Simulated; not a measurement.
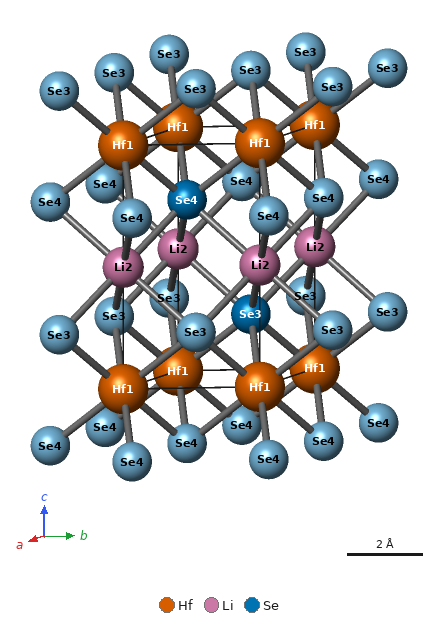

Figure 1. The structure (ball-and-stick view of the cell of the calculation, seen slightly off an axis; neighbours outside the cell are drawn fainter; atoms are numbered from 1 in the order of the input). An atom can appear more than once, as a periodic image.

Single-point calculation of LiHfSe2

System: LiHfSe2 (P-3m1, 4 atoms in the cell).
Method: DFT, PBE, plane waves, PAW, no spin polarisation.

The structure derives from a Materials Project entry. Figures and captions count atoms from 1; the log counts them from 0 in places.

**What the program printed**
```
Warning: output.forces, output.stress, relax.cell or npt_langevin: where a Kohn–Sham band that disperses or a degenerate level is filled in part under the method tetrahedron, the forces or the stress that this run publishes need not agree with its energy (scf.occupations.method in the input reference, under Limitations); prefer a smearing scheme for the forces or the stress
Warning: basis.ecutwfc = 400 eV is below the records' recommended 420 eV, and the density's cutoff is lower with it unless basis.ecutrho_ratio is high enough to keep the records' density cutoff: compare with a run at a higher cutoff
Warning: basis.ecutrho_ratio = 4 (ecutrho = 1600 eV) is below the records' recommended 1680 eV
Engine: dft, aarch64-unknown-linux-gnu
Pseudopotentials: kind: paw
Pseudopotential: Hf, paw, valence charge 26, recommended cutoff 420 eV (normal), Hf.paw
Pseudopotential: Li, paw, valence charge 3, recommended cutoff 420 eV (normal), Li.paw
Pseudopotential: Se, paw, valence charge 16, recommended cutoff 420 eV (normal), Se.paw
Functional definition: PBE
  parameter kappa = 0.804
  parameter beta = 0.06672455060314922
  exchange = pbe_x(kappa = kappa, mu = beta*pi^2/3)
  correlation = pbe_c(beta = beta)
Crystal: 4 atoms, lattice volume = 78.497 Å³
Basis set: ecut = 400 eV, 1401 PW (Γ), exchange–correlation on 50×50×90 points (8 copies of the dense FFT grid, shifted against one another)
Bands: 37, of which v1, the nominal top of the filled ones, is band 31 counted from 1 (30 counted from 0)
Symmetry: 1 space group operations
k-points: 132 of 256 (time reversal used)
Non-local potential: Hf, projectors of the file, l = 0: 3, l = 1: 2, l = 2: 2, l = 3: 3
Non-local potential: Li, projectors of the file, l = 0: 3, l = 1: 2, l = 2: 1
Non-local potential: Se, projectors of the file, l = 0: 2, l = 1: 2, l = 2: 3, l = 3: 1
PAW form: soft (Blöchl's): semilocal exchange-correlation on the pseudo side does not see the compensation charge
PAW one-centre angular grid: Hf, 590 points (default); XC on 64 Gauss nodes
PAW one-centre angular grid: Li, 110 points (default); XC on 64 Gauss nodes
PAW one-centre angular grid: Se, 590 points (default); XC on 64 Gauss nodes
Initial density: superposition of atomic densities (neutral atoms: chi_scale 0, normalization atom), corrected by the library's trained network
Initial wavefunctions: pseudopotential atomic-orbital guess
Functional: x = pbe(κ = 0.804, μ = 0.2195149727645171), c = pbe(β = 0.06672455060314922)
SCF iter   1: F=—  HF=-26869.370902 eV  |F-HF|=—  |Δ(HF+E_count)|=         —  Δρ=1.18e-3  dr2=1.64e-3  ethr=1.77e-3  ⟨swp⟩=5.7  Hψ=16657  notcnv=0
preconditioner: auto → Kerker (q_TF=auto, 2.616 Å⁻¹)  [metal: no gap  n_scr=22 (ndim 8)  ℏωp=23.3 eV  f_vac=0.022]
SCF iter   2: F=—  HF=-26869.371668 eV  |F-HF|=—  |Δ(HF+E_count)|=   7.66e-4  Δρ=7.62e-4  dr2=6.54e-4  ethr=2.69e-6  ⟨swp⟩=2.5  Hψ=9677  notcnv=0  defer=190
SCF iter   3: F=—  HF=-26869.371769 eV  |F-HF|=—  |Δ(HF+E_count)|=   1.00e-4  Δρ=2.08e-4  dr2=7.75e-5  ethr=1.07e-6  ⟨swp⟩=2.0  Hψ=7407  notcnv=0  defer=190
SCF iter   4: F=—  HF=-26869.371747 eV  |F-HF|=—  |Δ(HF+E_count)|=   2.17e-5  Δρ=1.13e-4  dr2=1.36e-5  ethr=1.27e-7  ⟨swp⟩=2.1  Hψ=7779  notcnv=0  defer=190
SCF iter   5: F=—  HF=-26869.371745 eV  |F-HF|=—  |Δ(HF+E_count)|=   1.51e-6  Δρ=7.31e-5  dr2=4.13e-6  ethr=2.24e-8  ⟨swp⟩=2.0  Hψ=7226  notcnv=0  defer=190
SCF iter   6: F=—  HF=-26869.371747 eV  |F-HF|=—  |Δ(HF+E_count)|=   1.27e-6  Δρ=2.16e-5  dr2=3.75e-7  ethr=6.78e-9  ⟨swp⟩=2.1  Hψ=9402  notcnv=0  defer=190
SCF iter   7: F=-26869.371747 eV  HF=-26869.371747 eV  |F-HF|=3.04e-8  |Δ(HF+E_count)|=   2.33e-7  Δρ=9.85e-6  dr2=6.43e-8  ethr=1.64e-10  ⟨swp⟩=9.5  Hψ=39262  notcnv=0
SCF 1 converged in 7 iterations: F = -26869.371747 eV  dr2 = 6.43e-8
  greatest PAW one-centre occupation: 1.000 electrons in one spin orbital (limit 2), on the Se atom at site 2 (counted from 0), in its partial waves of l = 2
```

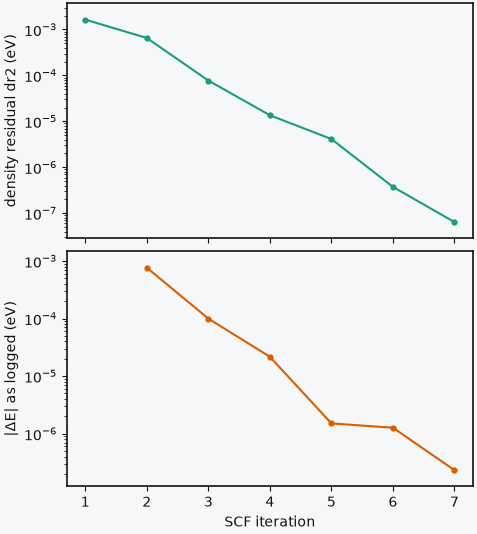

Figure 2. Convergence of the self-consistent field: density residual dr2 and size of the energy change against the SCF iteration. The residual falls at every step.

```
SCF converged after 7 iterations
Stability not checked: this state was not tested for a lower state beside it, because cold or Methfessel-Paxton smearing, or corrected tetrahedra, fill the levels in a way that the test cannot read (fill_not_monotonic; see scf.lower_state_search)
Free energy (F): -26869.371747 eV
Harris-Foulkes:  -26869.371747 eV  (|F-HF|=3.04e-8)
Internal energy: -26869.371901 eV  (E = F + TS)
E sigma→0 (E₀):  -26869.371747 eV
Entropy (-TS):   0.000154 eV (0.039 meV/atom)
Fermi energy:    12.534113 eV
--- Per-component energies (eV) ---
  E_band       = -903.150925
  E_kinetic    = 683.916594
  E_local      = -11964.596727  (includes V_loc(G=0)·N_el)
  E_nonlocal   = -2470.364417
  E_hartree    = 5736.771311
  E_xc         = -520.722476
  E_vxc        = -478.678540  (∫ρ·V_xc dr)
  E_paw        = -10769.152339  (= ΣΔE_a)
  E_vpaw       = 1853.042909  (= ΣTr[D̂ρ^β])
  E_aug_tail   = -0.000962  (compensation charges beyond the density's cutoff)
  E_ewald      = -7565.222886
  E_smearing   = 0.000154  (= −TS)
  E_closure    = 0.000000  (closes the sum)
  Σ components = -26869.371747   (vs F -26869.371747, Δ=0.00e0)
--- Forces (eV/Å), atoms counted from 1 ---
  atom   1  Hf    -0.00000012     0.00000010    -0.00000031
  atom   2  Li    -0.00000001     0.00000001     0.00000003
  atom   3  Se     0.00000047    -0.00000022     0.00032637
  atom   4  Se    -0.00000037     0.00000012    -0.00032682
  max |Σ_I F_I| component: 7.25e-7 eV/Å
--- Stress (GPa, compression-positive) ---
        0.862559      -0.000001      -0.000000
       -0.000001       0.862558      -0.000000
       -0.000000      -0.000000       0.947166
  P = ⅓ Tr σ = 0.8908 GPa (8.908 kbar)
--- Band table (eV; the first three rows and the last of 132) ---
  k-point 0: bands = ["-50.6209", "-35.7676", "-35.7676", "-35.7675", "-35.7675", "-35.7636", "-35.7634", "-35.7549", "-35.7549", "-35.7549", "-35.7549", "-34.5391", "-19.2665", "-19.2522", "-19.2522", "-2.3873", "-1.3607", "-0.5887", "-0.5855", "-0.5855", "-0.5840", "-0.5621", "-0.5621", "-0.5243", "5.7231", "9.0884", "9.0884", "10.2246", "11.0679", "11.0679", "12.5376", "13.1432", "13.1432", "14.8957", "15.6249", "15.6249", "15.8168"]
  k-point 1: bands = ["-50.6209", "-35.7676", "-35.7676", "-35.7675", "-35.7675", "-35.7636", "-35.7634", "-35.7549", "-35.7549", "-35.7549", "-35.7549", "-34.5391", "-19.2665", "-19.2522", "-19.2522", "-2.2959", "-1.4874", "-0.5906", "-0.5855", "-0.5855", "-0.5840", "-0.5621", "-0.5621", "-0.5374", "6.1266", "9.1064", "9.1064", "9.2355", "11.0172", "11.0172", "12.9779", "13.1086", "13.1086", "15.4226", "15.7805", "15.7805", "16.1878"]
  k-point 2: bands = ["-50.6209", "-35.7676", "-35.7676", "-35.7675", "-35.7675", "-35.7635", "-35.7635", "-35.7549", "-35.7549", "-35.7549", "-35.7549", "-34.5391", "-19.2665", "-19.2522", "-19.2522", "-2.1634", "-1.6564", "-0.5930", "-0.5855", "-0.5855", "-0.5840", "-0.5621", "-0.5621", "-0.5471", "6.7846", "8.2098", "9.1250", "9.1250", "10.9673", "10.9673", "13.0735", "13.0735", "13.1096", "15.9565", "15.9565", "16.3918", "16.4937"]
  k-point 131: bands = ["-50.6162", "-35.7682", "-35.7677", "-35.7675", "-35.7674", "-35.7631", "-35.7631", "-35.7551", "-35.7548", "-35.7540", "-35.7540", "-34.5373", "-19.4041", "-19.2869", "-19.2325", "-1.3014", "-1.0412", "-0.6023", "-0.5942", "-0.5758", "-0.5724", "-0.5636", "-0.5604", "-0.4181", "5.8569", "7.0070", "7.9724", "8.6778", "9.4971", "10.0662", "11.3514", "15.0657", "15.1553", "15.3960", "15.4863", "15.6140", "17.1113"]
```

**File rho_z.tsv**
```
# z_ang	rho[e/angstrom^3]
# format = dft-planar-average/11
# lattice	3.699153497	-0.000000000	0.000000000
# lattice	-1.849576748	3.203560901	-0.000000000
# lattice	0.000000000	-0.000000000	6.623935000
# sites	4
# site	72	-0.000000000	0.000000000	-0.000000000
# site	3	0.000000000	-0.000000000	3.311967500
# site	34	0.000000000	2.135707267	1.664464431
# site	34	1.849576748	1.067853634	4.959470569
0.000000	2.307897e0
0.147199	2.118189e0
0.294397	1.647332e0
0.441596	1.111655e0
0.588794	6.942313e-1
0.735993	4.572639e-1
0.883191	3.694279e-1
1.030390	3.925595e-1
1.177588	5.365745e-1
1.324787	8.546017e-1
1.471986	1.321969e0
1.619184	1.662676e0
1.766383	1.559822e0
1.913581	1.106553e0
2.060780	6.615836e-1
2.207978	3.926862e-1
2.355177	2.580656e-1
2.502375	1.873779e-1
2.649574	1.424824e-1
2.796773	1.233023e-1
2.943971	1.581983e-1
3.091170	2.468652e-1
3.238368	3.274455e-1
3.385567	3.274455e-1
3.532765	2.468652e-1
3.679964	1.581983e-1
3.827162	1.233023e-1
3.974361	1.424824e-1
4.121560	1.873779e-1
4.268758	2.580656e-1
4.415957	3.926862e-1
4.563155	6.615836e-1
4.710354	1.106553e0
4.857552	1.559822e0
5.004751	1.662676e0
5.151949	1.321969e0
5.299148	8.546017e-1
5.446347	5.365745e-1
5.593545	3.925594e-1
5.740744	3.694279e-1
5.887942	4.572639e-1
6.035141	6.942313e-1
6.182339	1.111655e0
6.329538	1.647332e0
6.476736	2.118189e0
```

**File v_z.tsv**
```
# z_ang	v_es[eV]	v_tot[eV]
# format = dft-planar-average/11
# xc	pbe
# density_cutoff_ev	1600
# datasets	Hf=:simpson_from_first_knot:soft	Li=:simpson_from_first_knot:soft	Se=:simpson_from_first_knot:soft
# lattice	3.699153497	-0.000000000	0.000000000
# lattice	-1.849576748	3.203560901	-0.000000000
# lattice	0.000000000	-0.000000000	6.623935000
# sites	4
# site	72	-0.000000000	0.000000000	-0.000000000
# site	3	0.000000000	-0.000000000	3.311967500
# site	34	0.000000000	2.135707267	1.664464431
# site	34	1.849576748	1.067853634	4.959470569
0.000000	1.614089e0	-1.095288e1
0.147199	1.803126e0	-1.061100e1
0.294397	2.408749e0	-9.604681e0
0.441596	3.474646e0	-8.059349e0
0.588794	4.909401e0	-6.223140e0
0.735993	6.186122e0	-4.672700e0
0.883191	6.843343e0	-3.868511e0
1.030390	7.138721e0	-3.584151e0
1.177588	7.454474e0	-3.451826e0
1.324787	7.825156e0	-3.371504e0
1.471986	8.139375e0	-3.271183e0
1.619184	8.378255e0	-3.064223e0
1.766383	8.548555e0	-2.714356e0
1.913581	8.698411e0	-2.175512e0
2.060780	8.882776e0	-1.447639e0
2.207978	9.240478e0	-4.631652e-1
2.355177	9.952900e0	8.693774e-1
2.502375	1.099832e1	2.599066e0
2.649574	1.167303e1	3.896893e0
2.796773	1.150608e1	4.135169e0
2.943971	1.092971e1	3.792245e0
3.091170	1.031443e1	3.283151e0
3.238368	9.911772e0	2.937324e0
3.385567	9.911773e0	2.937324e0
3.532765	1.031443e1	3.283150e0
3.679964	1.092971e1	3.792245e0
3.827162	1.150608e1	4.135169e0
3.974361	1.167303e1	3.896893e0
4.121560	1.099832e1	2.599066e0
4.268758	9.952900e0	8.693772e-1
4.415957	9.240478e0	-4.631654e-1
4.563155	8.882775e0	-1.447639e0
4.710354	8.698411e0	-2.175512e0
4.857552	8.548554e0	-2.714356e0
5.004751	8.378255e0	-3.064223e0
5.151949	8.139375e0	-3.271183e0
5.299148	7.825155e0	-3.371504e0
5.446347	7.454473e0	-3.451826e0
5.593545	7.138720e0	-3.584151e0
5.740744	6.843342e0	-3.868512e0
5.887942	6.186121e0	-4.672701e0
6.035141	4.909401e0	-6.223140e0
6.182339	3.474646e0	-8.059349e0
6.329538	2.408749e0	-9.604681e0
6.476736	1.803126e0	-1.061100e1
```

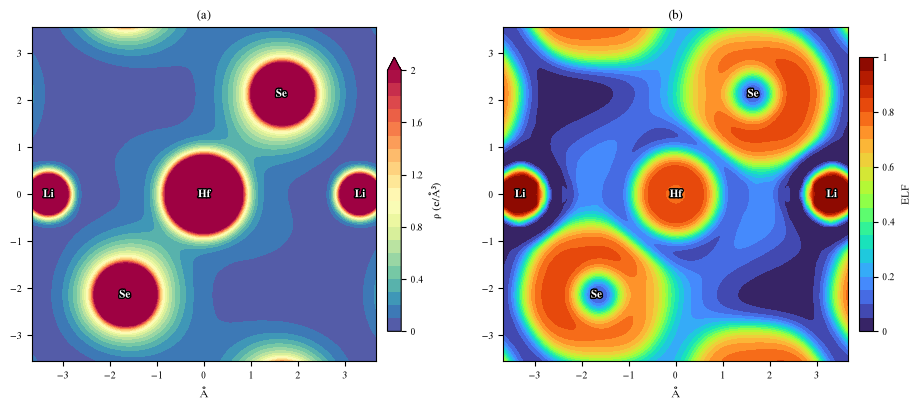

Figure 3. (a) valence charge density (pseudo); (b) ELF on the (110) plane of the conventional cell. The section cuts through Hf, Li and Se sites. Hf–Se (2.71 Å): ρ is about 0.37 e/Å³ halfway; the ELF is about 0.40 at the midpoint. Away from the nuclei the density in this plane falls to 0.02 e/Å³ at its lowest. The strong features right at Hf and Li lie inside the PAW spheres (semicore, d or f shells) and say nothing about bonding. The fields are those of the smooth PAW valence density.

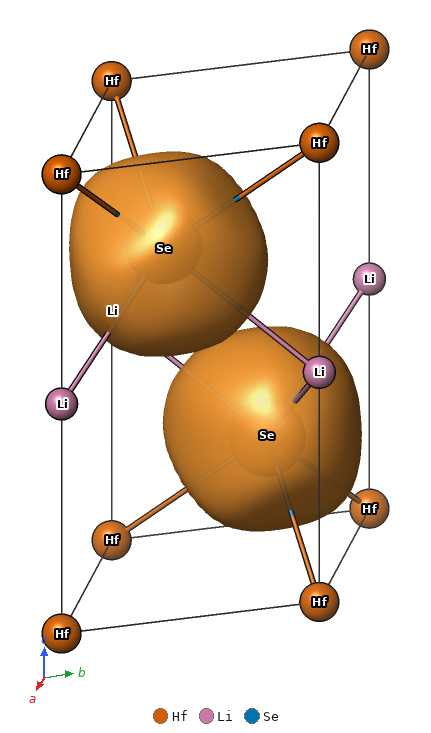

Figure 4. Isosurface of the electron localisation function at 0.6 (orange), seen at an oblique angle. Only the valence region is drawn (cores and ρ < 0.01 e/Å³ removed). Sticks mark near contacts. The outline is the cell set on symmetry axes. Along the contacts the grid gives the following. Hf–Se (2.71 Å): the ELF is about 0.40 at the midpoint.

The run was set up as follows.

**Input**
```yaml
crystal:
  lattice:
    - [3.699153496847, -2.881436170456e-11, 6.573181295825e-19]
    - [-1.849576748398, 3.203560900782, -4.38212086387e-19]
    - [1.17054488996e-18, -2.252714691123e-19, 6.623935000204]
  atoms:
    - { symbol: Hf, position: [2.148771676243e-86, 3.207730028246e-85, 3.098073531879e-120] }
    - { symbol: Li, position: [2.407412430484e-35, 0.0, 0.5] }
    - { symbol: Se, position: [0.3333333333333, 0.6666666666667, 0.2512803085807] }
    - { symbol: Se, position: [0.6666666666667, 0.3333333333333, 0.7487196914193] }
  symmetry: { detect: false }
basis:
  ecutwfc: "400 eV"
  ecutrho_ratio: 4
kpoints:
  mp_grid: { grid: [8, 8, 4] }
hamiltonian:
  xc: pbe
scf:
  occupations: { method: tetrahedron }
output:
  forces: true
  stress: true
  write_density: true
  write_potential: true
  elf: true
  volumetric_format: npy
```

Launch command:
```bash
dft run input.yaml --threads 4 --pin off --max-ram 8192MiB --backend cpu --events-out ev --progress --plain --runs-dir out
```

**Results in brief**

- outcome: converged
- space group (tolerance 0.01 Å): P-3m1 (164)
- electrons treated: 61
- free energy: −26869.3717 eV
- Fermi energy: 12.534 eV
- pressure: 0.89 GPa
- largest force (length of the vector): under 0.001 eV/Å
- hardware: 4 threads of Arm Neoverse V1, 24 GiB of memory available, shared host
- wall time: 9.3 s (CPU time 36 s)
- peak memory: 0.55 GiB

**Remarks**

Settings chosen away from the usual ones: basis.ecutwfc = "400 eV", scf.occupations.width = null, scf.occupations.method = "tetrahedron", crystal.symmetry = {"detect": false}. Warnings of the run: the cutoff is below the recommended one; forces and stress from tetrahedron occupations may miss the slope of the energy. Spin–orbit coupling is left out, which matters for Hf.
